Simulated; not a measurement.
# Electron bands of TiSe₂

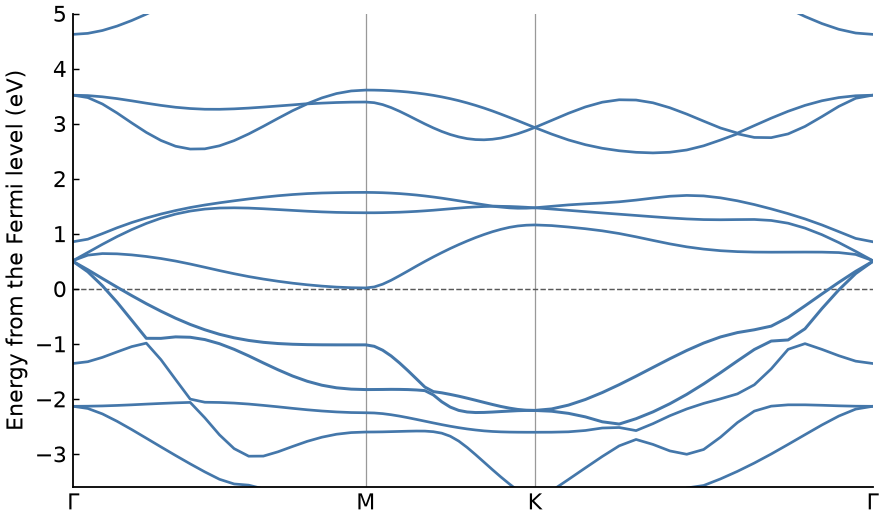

A single layer of TiSe₂ with a hexagonal cell, 3.1 Å from its lowest to its highest nuclei, a = 3.540 Å in the plane. These bands were computed with PBE (a plane-wave cutoff of 420 eV and 9 × 9 × 1 k-points). Zero is the Fermi level.

Two bands cross the Fermi level on these lines, so there is no gap. The lowest of them runs from −2.45 eV between K and Γ (about 25 % of the way from K) to 0.50 eV at Γ. Another, higher up, runs from −2.21 eV at K to 0.50 eV at Γ. Spin–orbit coupling isn't included.

The run (SCF and bands, PBE, TiSe2, 3 atoms, k-mesh 9×9×1, cutoff 420 eV) took 3.1 s on 4 threads of Arm Neoverse V2, shared host.
